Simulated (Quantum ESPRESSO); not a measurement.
# Barium (Im-3m): phonons by linear response, part 2 of 3

How does Barium (Im-3m) vibrate, and is this structure a minimum?

Quantum ESPRESSO 7.5; DFT PBE, scalar-relativistic, plane waves, PseudoDojo norm-conserving pseudopotentials.

So far. Step 2 (A probe with smearing): No gap opens on this mesh, so smearing is kept; the start stands at 0.15 GPa. Step 4 (Self-consistent run for the response): The cell stands at -0.001 GPa, close enough for phonons. The relaxed cell has a = 5.029 Å (conventional setting).

The database entry behind the starting cell differs from later determinations by our own check (0.1 to 0.3 % short, probably kX units), so it need not match the best structure at ambient conditions.

### Step 5. Linear response on the mesh

Linear response treats each wavevector in the unit cell, with no supercell; the 4×4×4 mesh fixes the range of the force constants to be had.

Contents of ph.in:

```
phonons
&inputph
   prefix = 'x'
   outdir = './tmp'
   fildyn = 'x.dyn'
   tr2_ph = 1.0d-18
   alpha_mix(1) = 0.4
   nmix_ph = 8
   ldisp = .true.
   nq1 = 4
   nq2 = 4
   nq3 = 4
/
```

On the command line:

```
> OMP_NUM_THREADS=1 mpirun -n 4 ph.x -nk 4 -in ph.in > ph.out
```

Numbers of over 12 decimals in the logs are rounded to 6 here.

The log of the run:

```text
[banners, grids, parts of the stress and lines that vanish by symmetry left out]
[banner, memory and clock lines left out]
Program PHONON v.7.5

     ./tmp/x.save/

     IMPORTANT: XC functional enforced from input :
     Exchange-correlation= PBE
                           (   1   4   3   4   0   0   0)
     Any further DFT definition will be discarded
     Please, verify this is what you really want

     G-vector sticks info

     Reading collected, re-writing distributed wavefunctions in ./tmp/

     Dynamical matrices for ( 4, 4, 4)  uniform grid of q-points
     (   8 q-points):
       N         xq(1)         xq(2)         xq(3)
       1   0.000000000   0.000000000   0.000000000
       2   0.000000000  -0.216506351   0.216506351
       3   0.000000000   0.433012702  -0.433012702
       4  -0.216506351   0.649519053  -0.433012702
[...]
Number and degeneracy of irreps per q-point
       N         xq(1)         xq(2)         xq(3)   N irreps
       1   0.000000000   0.000000000   0.000000000       1
        3
       2   0.000000000  -0.216506351   0.216506351       3
     No degeneracy
       3   0.000000000   0.433012702  -0.433012702       3
     No degeneracy
       4  -0.216506351   0.649519053  -0.433012702       3
     No degeneracy
       5   0.000000000   0.000000000   0.433012702       2
        1   2
       6   0.000000000   0.649519053  -0.216506351       3
     No degeneracy
       7   0.433012702  -0.433012702   0.433012702       1
        3
       8   0.000000000   0.000000000  -0.866025404       1
        3

     Calculation of q =    0.0000000   0.0000000   0.0000000

     phonons

     bravais-lattice index     =            0
     lattice parameter (alat)  =       8.2300  a.u.
     unit-cell volume          =     429.1194 (a.u.)^3
     number of atoms/cell      =            1
     number of atomic types    =            1
     kinetic-energy cut-off    =      63.0000  Ry
     charge density cut-off    =     252.0000  Ry
     convergence threshold     =      1.0E-18
     beta                      =       0.4000
     number of iterations used =            8
     Exchange-correlation= PBE
                           (   1   4   3   4   0   0   0)

     celldm(1)=    8.23000  celldm(2)=    0.00000  celldm(3)=    0.00000
     celldm(4)=    0.00000  celldm(5)=    0.00000  celldm(6)=    0.00000

     crystal axes: (cart. coord. in units of alat)
               a(1) = (  0.5774  0.5774  0.5774 )
               a(2) = ( -0.5774  0.5774  0.5774 )
               a(3) = ( -0.5774 -0.5774  0.5774 )

     reciprocal axes: (cart. coord. in units 2 pi/alat)
               b(1) = (  0.8660  0.0000  0.8660 )
               b(2) = ( -0.8660  0.8660  0.0000 )
               b(3) = (  0.0000 -0.8660  0.8660 )

     Atoms inside the unit cell:

     Cartesian axes

     site n.  atom      mass           positions (alat units)
        1  Ba    137.3270   tau(    1) = (    0.00000    0.00000    0.00000  )

     Computing dynamical matrix for
                    q = (   0.0000000   0.0000000   0.0000000 )

     49 Sym.Ops. (with q -> -q+G )

     G cutoff =  432.3554  (  28897 G-vectors)     FFT grid: ( 45, 45, 45)

     number of k points=    72  Marzari-Vanderbilt smearing, width (Ry)=  0.0200

     PseudoPot. # 1 for Ba read from file:
     ./pseudo/Ba.upf
     Pseudo is Norm-conserving + core correction, Zval = 10.0

     Mode symmetry, O_h (m-3m)  point group:

     Atomic displacements:
     There are    1 irreducible representations

     Representation     1      3 modes -  To be done

     Alpha used in Ewald sum =   2.6000

     Representation #   1 modes #   1   2   3

     Self-consistent Calculation
      iter #   1   av.it.:   5.1
      thresh= 1.000E-02 alpha_mix =  0.400 |ddv_scf|^2 =  1.665E-07
      iter #   2   av.it.:   9.1
      thresh= 4.081E-05 alpha_mix =  0.400 |ddv_scf|^2 =  1.308E-08
      iter #   3   av.it.:   9.4
      thresh= 1.144E-05 alpha_mix =  0.400 |ddv_scf|^2 =  5.828E-10
      iter #   4   av.it.:   9.9
      thresh= 2.414E-06 alpha_mix =  0.400 |ddv_scf|^2 =  1.945E-12
[...]
End of self-consistent calculation

     Convergence has been achieved

     Number of q in the star =    1
     List of q in the star:
[...]
Diagonalizing the dynamical matrix

     q = (    0.000000000   0.000000000   0.000000000 )

 **************************************************************************
     freq (    1) =      -0.020977 [THz] =      -0.699703 [cm-1]
     freq (    2) =      -0.020977 [THz] =      -0.699703 [cm-1]
     freq (    3) =      -0.020977 [THz] =      -0.699703 [cm-1]
 **************************************************************************

     Mode symmetry, O_h (m-3m)  point group:

     freq (   1-   3) =         -0.7  [cm-1]   --> T_1u G_15  G_4- I

     Calculation of q =    0.0000000  -0.2165064   0.2165064
     [... set-up and bands at k+q left out ...]

     Mode symmetry, C_2v (mm2)  point group:

     Atomic displacements:
     There are    3 irreducible representations

     Representation     1      1 modes -  To be done

     Representation     2      1 modes -  To be done

     Representation     3      1 modes -  To be done

     Message from routine init_vloc:
     Interpolation table for Vloc re-allocated

     Alpha used in Ewald sum =   2.6000

     Representation #   1 mode #   1

     Self-consistent Calculation

[...]
[... iterations left out ...]
[...]
End of self-consistent calculation

     Convergence has been achieved

     Representation #   2 mode #   2

     Self-consistent Calculation

[...]
[... iterations left out ...]
[...]
End of self-consistent calculation

     Convergence has been achieved

     Representation #   3 mode #   3

     Self-consistent Calculation

[...]
[... iterations left out ...]
[...]
End of self-consistent calculation

     Convergence has been achieved

     Number of q in the star =   12
     List of q in the star:
[...]
Diagonalizing the dynamical matrix

     q = (    0.000000000  -0.216506351   0.216506351 )

 **************************************************************************
     freq (    1) =       0.495340 [THz] =      16.522766 [cm-1]
     freq (    2) =       1.089244 [THz] =      36.333267 [cm-1]
     freq (    3) =       1.536429 [THz] =      51.249770 [cm-1]
 **************************************************************************

     Mode symmetry, C_2v (mm2)  point group:

     freq (   1-   1) =         16.5  [cm-1]   --> B_1  D_3  S_3
     freq (   2-   2) =         36.3  [cm-1]   --> B_2  D_4  S_4
     freq (   3-   3) =         51.2  [cm-1]   --> A_1  D_1  S_1

     Calculation of q =    0.0000000   0.4330127  -0.4330127
     [... set-up and bands at k+q left out ...]

     Mode symmetry, D_2h (mmm)  point group:

     Atomic displacements:
     There are    3 irreducible representations

[...]
Alpha used in Ewald sum =   2.6000

     Representation #   1 mode #   1

[...]
[... iterations left out ...]
[...]
Convergence has been achieved

[...]
Convergence has been achieved

[...]
Convergence has been achieved

     Number of q in the star =    6
     List of q in the star:
[...]
Diagonalizing the dynamical matrix

     q = (    0.000000000   0.433012702  -0.433012702 )

[...]
freq (    1) =       0.690639 [THz] =      23.037233 [cm-1]
     freq (    2) =       1.569536 [THz] =      52.354096 [cm-1]
     freq (    3) =       2.238825 [THz] =      74.679147 [cm-1]
[...]
Mode symmetry, D_2h (mmm)  point group:

     freq (   1-   1) =         23.0  [cm-1]   --> B_2u
     freq (   2-   2) =         52.4  [cm-1]   --> B_1u
     freq (   3-   3) =         74.7  [cm-1]   --> B_3u

     Calculation of q =   -0.2165064   0.6495191  -0.4330127
     [... set-up and bands at k+q left out ...]

     Mode symmetry, C_s (m)     point group:

     Atomic displacements:
     There are    3 irreducible representations

[...]
Alpha used in Ewald sum =   2.6000

[...]
Convergence has been achieved

[...]
Convergence has been achieved

[...]
Convergence has been achieved

     Number of q in the star =   24
     List of q in the star:
[...]
Diagonalizing the dynamical matrix

     q = (   -0.216506351   0.649519053  -0.433012702 )

[...]
freq (    1) =       1.021199 [THz] =      34.063535 [cm-1]
     freq (    2) =       1.609225 [THz] =      53.677973 [cm-1]
     freq (    3) =       2.061421 [THz] =      68.761606 [cm-1]
[...]
Mode symmetry, C_s (m)     point group:

     freq (   1-   1) =         34.1  [cm-1]   --> A'
     freq (   2-   2) =         53.7  [cm-1]   --> A''
     freq (   3-   3) =         68.8  [cm-1]   --> A'

     Calculation of q =    0.0000000   0.0000000   0.4330127
     [... set-up and bands at k+q left out ...]

     Mode symmetry, C_4v (4mm)  point group:

     Atomic displacements:
     There are    2 irreducible representations

[...]
Alpha used in Ewald sum =   2.6000

[...]
Convergence has been achieved

     Representation #   2 modes #   2   3

[...]
Convergence has been achieved

     Number of q in the star =    6
     List of q in the star:
[...]
Diagonalizing the dynamical matrix

     q = (    0.000000000   0.000000000   0.433012702 )

[...]
freq (    1) =       1.388704 [THz] =      46.322193 [cm-1]
     freq (    2) =       1.530231 [THz] =      51.043017 [cm-1]
     freq (    3) =       1.530231 [THz] =      51.043017 [cm-1]
[...]
Mode symmetry, C_4v (4mm)  point group:

     freq (   1-   1) =         46.3  [cm-1]   --> A_1  G_1 D_1
     freq (   2-   3) =         51.0  [cm-1]   --> E    G_5 D_5

     Calculation of q =    0.0000000   0.6495191  -0.2165064
     [... set-up and bands at k+q left out ...]

     Mode symmetry, C_2v (mm2)  point group:

     Atomic displacements:
     There are    3 irreducible representations

[...]
Alpha used in Ewald sum =   2.6000

[...]
Convergence has been achieved

     Representation #   2 mode #   2

[...]
Convergence has been achieved

     Representation #   3 mode #   3

[...]
Convergence has been achieved

     Number of q in the star =   12
     List of q in the star:
[...]
Diagonalizing the dynamical matrix

     q = (    0.000000000   0.649519053  -0.216506351 )

[...]
freq (    1) =       1.418042 [THz] =      47.300790 [cm-1]
     freq (    2) =       1.891673 [THz] =      63.099429 [cm-1]
     freq (    3) =       2.231826 [THz] =      74.445713 [cm-1]
[...]
Mode symmetry, C_2v (mm2)  point group:

     freq (   1-   1) =         47.3  [cm-1]   --> A_1  D_1  S_1
     freq (   2-   2) =         63.1  [cm-1]   --> B_1  D_3  S_3
     freq (   3-   3) =         74.4  [cm-1]   --> B_2  D_4  S_4

     Calculation of q =    0.4330127  -0.4330127   0.4330127
     [... set-up and bands at k+q left out ...]

     Mode symmetry, T_d (-43m)  point group:

     Atomic displacements:
     There are    1 irreducible representations

     Representation     1      3 modes -  To be done

     Alpha used in Ewald sum =   2.6000

     Representation #   1 modes #   1   2   3

     Self-consistent Calculation

[...]
[... iterations left out ...]
[...]
End of self-consistent calculation

     Convergence has been achieved

     Number of q in the star =    2
     List of q in the star:
[...]
2   0.433012702  -0.433012702  -0.433012702

     Diagonalizing the dynamical matrix

     q = (    0.433012702  -0.433012702   0.433012702 )

[...]
freq (    1) =       1.659387 [THz] =      55.351206 [cm-1]
     freq (    2) =       1.659387 [THz] =      55.351206 [cm-1]
     freq (    3) =       1.659387 [THz] =      55.351206 [cm-1]
[...]
Mode symmetry, T_d (-43m)  point group:

     freq (   1-   3) =         55.4  [cm-1]   --> T_2  G_15 P_4

     Calculation of q =    0.0000000   0.0000000  -0.8660254
     [... set-up and bands at k+q left out ...]

     Mode symmetry, O_h (m-3m)  point group:

     Atomic displacements:
     There are    1 irreducible representations

     Representation     1      3 modes -  To be done

     Alpha used in Ewald sum =   2.6000

     Representation #   1 modes #   1   2   3

     Self-consistent Calculation

      iter #   1   av.it.:   5.5
      thresh= 1.000E-02 alpha_mix =  0.400 |ddv_scf|^2 =  8.467E-07

      [... iterations left out ...]
      iter #   9   av.it.:  10.3
      thresh= 1.054E-10 alpha_mix =  0.400 |ddv_scf|^2 =  2.897E-19

     End of self-consistent calculation

     Convergence has been achieved

     Number of q in the star =    1
     List of q in the star:
          1   0.000000000   0.000000000  -0.866025404

     Diagonalizing the dynamical matrix

     q = (    0.000000000   0.000000000  -0.866025404 )

 **************************************************************************
     freq (    1) =       2.238227 [THz] =      74.659206 [cm-1]
     freq (    2) =       2.238227 [THz] =      74.659206 [cm-1]
     freq (    3) =       2.238227 [THz] =      74.659206 [cm-1]
 **************************************************************************

     Mode symmetry, O_h (m-3m)  point group:

     freq (   1-   3) =         74.7  [cm-1]   --> T_1u G_15  G_4-


[key lines of the parts left out:]
the Fermi energy is     5.8091 ev
```

Run time: 60 min. Hardware: 4 MPI ranks of Arm Neoverse V1, shared host; 4 h of CPU time.

Numbers from this step:

| Quantity | Value |
| --- | --- |
| largest acoustic frequency at the zone centre before the sum rule | -0.7 cm⁻¹ |
| lowest mode on the q mesh (acoustic ones at the zone centre apart) | 16.52 cm⁻¹ |

Frequencies (cm⁻¹) at each irreducible wavevector; negative means imaginary. Frequencies by wavevector:

```
  q (fractions)  star  mode 1  mode 2  mode 3
          0 0 0     1    -0.7    -0.7    -0.7
       0 0 0.25    12   16.52   36.33   51.25
       0 0 -0.5     6   23.04   52.35   74.68
    0 0.25 -0.5    24   34.06   53.68   68.76
 0.25 0.25 0.25     6   46.32   51.04   51.04
 0.25 0.25 -0.5    12    47.3    63.1   74.45
0.25 -0.25 0.25     2   55.35   55.35   55.35
 -0.5 -0.5 -0.5     1   74.66   74.66   74.66
```

The acoustic modes at Γ come out as far as 0.7 cm⁻¹ from zero, where they should vanish, a small numerical error.

### Step 6. Force constants in real space

The dynamical matrices of the mesh are Fourier-transformed to force constants in real space.

Contents of q2r.in:

```
&input
   fildyn = 'x.dyn'
   zasr = 'crystal'
   flfrc = 'x.fc'
/
```

On the command line:

```
> q2r.x < q2r.in > q2r.out
```

The log of the run:

```text
[banners, grids, parts of the stress and lines that vanish by symmetry left out]
[banner, memory and clock lines left out]
Program Q2R v.7.5

  reading grid info from file x.dyn0

  reading force constants from file x.dyn1
  Dielectric Tensor not found
  nqs=            1
 q=   0.00000000  0.00000000  0.00000000
  reading force constants from file x.dyn2
  nqs=           12
 q=   0.00000000 -0.21650635  0.21650635
[...]
reading force constants from file x.dyn7
  nqs=            2
[...]
q=   0.43301270 -0.43301270 -0.43301270
  reading force constants from file x.dyn8
  nqs=            1
 q=   0.00000000  0.00000000 -0.86602540

      q-space grid ok, #points =   64

      fft-check success (sum of imaginary terms < 10^-12)
```

The job ended after 0.45 s (1 thread).

### Step 7. Dispersion

From the force constants any wavevector is cheap; points of the mesh come back as solved, but for the sum rule and, in polar crystals, the LO-TO term at Γ; the rest is interpolation.

Contents of matdyn.in:

```
&input
   asr = 'crystal'
   flfrc = 'x.fc'
   flfrq = 'x.freq'
   flvec = 'x.modes'
   q_in_band_form = .true.
   q_in_cryst_coord = .true.
/
8
  0.0000000   0.0000000   0.0000000  12  ! GAMMA
  0.5000000   0.5000000  -0.5000000  12  ! H
  0.5000000   0.0000000  -0.5000000  12  ! N
  0.0000000   0.0000000   0.0000000  12  ! GAMMA
  0.7500000   0.2500000  -0.2500000  12  ! P
  0.5000000   0.5000000  -0.5000000   1  ! H
  0.7500000   0.2500000  -0.2500000  12  ! P
  0.5000000   0.0000000  -0.5000000   1  ! N
```

On the command line:

```
> matdyn.x -in matdyn.in > matdyn.out
```

The log of the run:

```text
[banner, memory and clock lines left out]
Program MATDYN v.7.5

 mass for atomic type   1 not given; uses mass from file x.fc
 Norm of the difference between old and new effective charges:    0.000000

 Norm of the difference between old and new force-constants:   1.10202e-06

     Message from routine matdyn:
     Z* not found in file x.fc, TO-LO splitting at q=0 will be absent!
     Message from routine matdyn:
     Z* not found in file x.fc, TO-LO splitting at q=0 will be absent!

Note: The following floating-point exceptions are signalling: IEEE_UNDERFLOW_FLAG
```

Run time: 0.45 s. Hardware: 1 thread.

This step gave:

| Item | Value |
| --- | --- |
| lowest frequency on the path | 0 cm⁻¹ |
| mean frequency | 50.1 cm⁻¹ |
| Debye temperature (second moment) | 98 K |
| logarithmic mean frequency | 46.7 cm⁻¹ |

Matdyn.x, sum rule crystal. Phonon branches along the path, in cm⁻¹:

```
    point  branch 1  branch 2  branch 3
        Γ         0         0         0
        H        75        75        75
        N        23        52        75
        Γ         0         0         0
        P        55        55        55
        H        75        75        75
jump to P        55        55        55
        N        23        52        75
```

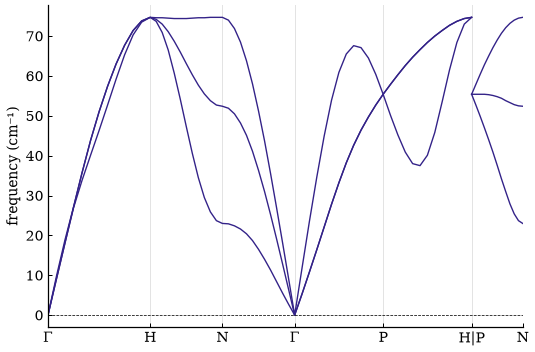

Phonon branches along the path.

Lowest modes at the softest wavevector of the mesh; phase exp(i q.(R + tau)). Modes at q = (0.250, 0.250, 0.000):

```
mode  frequency (cm⁻¹)
   1              16.5
   2              36.3
   3              51.2
```

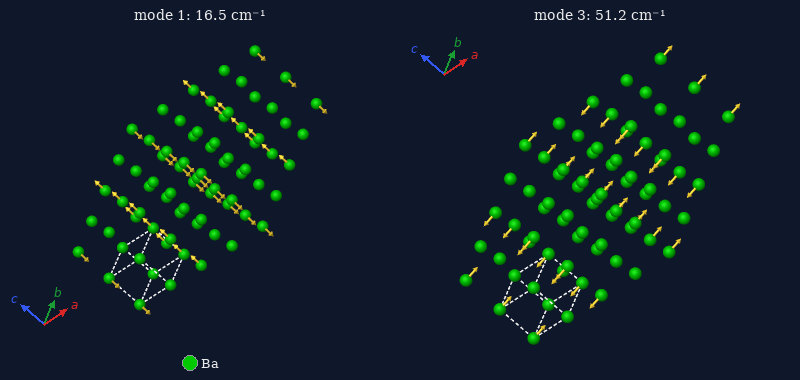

Displacement patterns of modes 1 and 3 at q = (0.250, 0.250, 0.000); arrows are exaggerated. 4×4×2 cells are drawn. The axes are those of the cell as run, not the conventional ones. Some periodic images of atoms are drawn too.

Force constants by pair (phonopy on the run's constants); pairs near half the supercell's span include their periodic images. Pair force constants, by row:

```
atom  neighbour  distance (Å)  third of the trace (eV/Å²)  along the pair's line (eV/Å²)
 Ba1     itself             0                       1.406                              –
 Ba1         Ba         4.355                      -0.163                        -0.4909
 Ba1         Ba         5.029                     -0.0286                        -0.0214
 Ba1         Ba         7.112                      0.0071                         0.0251
```

Harmonic mean-square displacement, third of the trace. Mean-square displacements:

```
T (K)  Ba1 U_eq (Å²)
    0        0.00289
  100        0.01289
  300        0.03788
  600        0.07562
```

Mode patterns, pair constants, displacements and means over the zone were worked out by phonopy from the force constants of q2r.x.

All branches are real along the path.

(Part 2 of 3 ends here.)

[Host names and launcher messages were left out of these logs when they were recorded.]

[Logs are printed without paths, hosts, clocks, repeated set-up lines and the standing remarks that a program may print on its own settings, such as how far it seeks lower states.]

[Hosts, paths, dates, database ids (printed as entryN), source tags and the programs' standing remarks are cut or masked in the printed files.]
